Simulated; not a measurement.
# Zone-centre vibrations of CaS

Oldhamite (CaS), cubic, space group Fm3̄m (No. 225), with a = 5.686 Å. The modes were computed with PBE by linear response. Each line is drawn with a width of 8 cm⁻¹, chosen for the plot; the lines are those of transverse modes, and the longitudinal ones of polar modes lie higher.

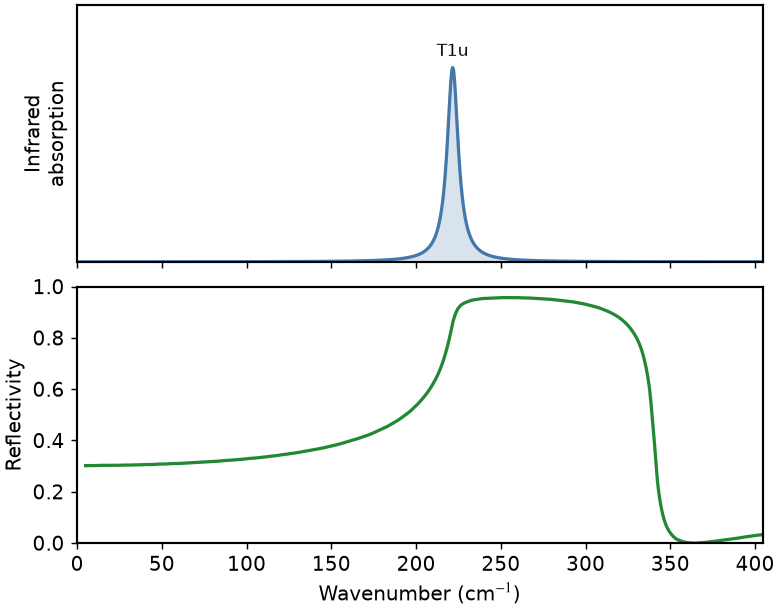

With two atoms in the primitive cell there are 3 optical modes. The two transverse ones lie at 221.6 cm⁻¹; the longitudinal one is lifted by its electric field. The vibrations raise the dielectric constant from 5.02 (electrons alone) to 11.84. By the Lyddane–Sachs–Teller relation the longitudinal partner of the single infrared mode then lies at 341 cm⁻¹. More than 80 % of the light is reflected from about 220 to 330 cm⁻¹: the reststrahlen band. The reflectivity treats each mode as an oscillator whose damping is assumed to be 2 % of its frequency.

Cost of the run (DFPT phonons, PBE, CaS, 2 atoms, k-mesh 8×8×8, cutoff 420 eV): 16 s of wall time on 2 threads of Intel Xeon Platinum 8259CL at 2.50GHz (Skylake/Cascade Lake), shared host.
